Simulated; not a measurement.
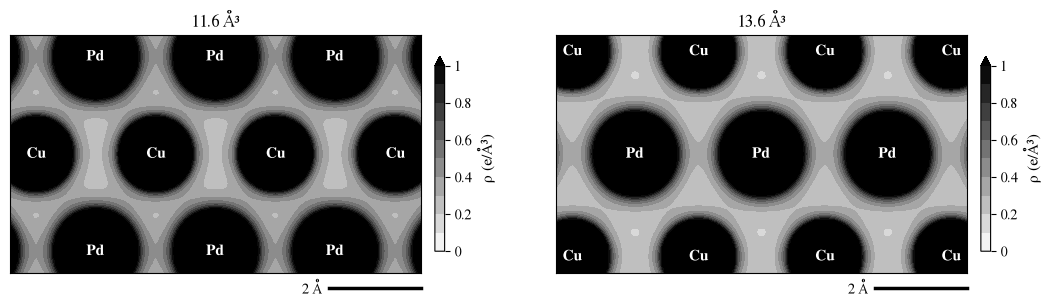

CuPd. The valence electron density of cells scaled evenly to different volumes (given per atom above each panel), on the (11̄0) plane of each (indices in the axes of the cell below), at one length scale and on one colour scale.

Computed without spin polarisation.

All numbers below come from DFT LDA, scalar-relativistic, plane waves, PAW.

The largest cell:

```
Cu Pd
1.0
     3.14842    0.00000    0.00000
     0.00000    3.14842    0.00000
     0.00000    0.00000    2.73976
Cu Pd
1 1
Direct
  0.00000 0.00000 0.00000
  0.50000 0.50000 0.50000
```

| volume (Å³/atom) | Cu–Pd contact in the plane (Å) | ρ at its midpoint (e/Å³) | pressure (GPa) | 
| --- | --- | --- | --- |
| 11.57 | 2.478 | 0.401 | 22.8 | 
| 12.57 | 2.548 | ? | ? | 
| 13.58 | 2.614 | 0.307 | −12.1 | 

What values belong in the row with question marks?

Over the known rows ln ρ falls by 1.96 per Å of Cu–Pd distance (the line through the two), which gives 0.349 e/Å³ at 2.548 Å; the calculation gives 0.349 e/Å³. For the pressure, a straight line in volume between the neighbouring rows gives 5.4 GPa; the calculation gives 1.1, lower because pressure rises ever faster on compression.

Timing: 3 timed runs behind this (LDA single point; inputs of 2 atoms) took 8.4 to 9.8 s of wall time each, on one thread of Intel Xeon 6975P-C (Granite Rapids). Launch command: `dft run input.yaml --threads 1 --pin off --max-ram 2048MiB --backend cpu --events-out ev --progress --plain --runs-dir out`. The hosts were shared with other jobs. The program was a development build.
